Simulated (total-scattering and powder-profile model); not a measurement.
# Ripples and resolution in the pair distribution function of CoCu₂GeSe₄

CoCu₂GeSe₄ in the tetragonal space group I4̄, a = 5.600 Å and c = 11.165 Å (computed by DFT). G(r) was computed from the structure for neutrons, with the data cut at Q = 8 and 35 Å⁻¹.

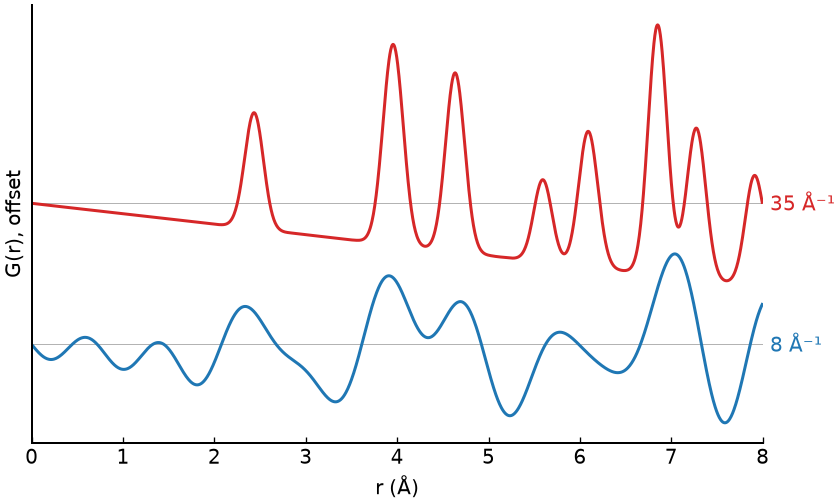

Two distances can be told apart only if they differ by about π/Q_max, which is 0.39 Å at 8 Å⁻¹ and 0.09 Å at 35 Å⁻¹. Thermal motion sets another limit: the pairs at the first distance alone give a peak about 0.24 Å wide, however far the data go. The cut also leaves ripples around every peak, with a period of about 2π/Q_max, 0.79 Å in the lowest curve. They are no distances, though they look like small peaks. The run says nothing on whether this crystal structure is the stable one.
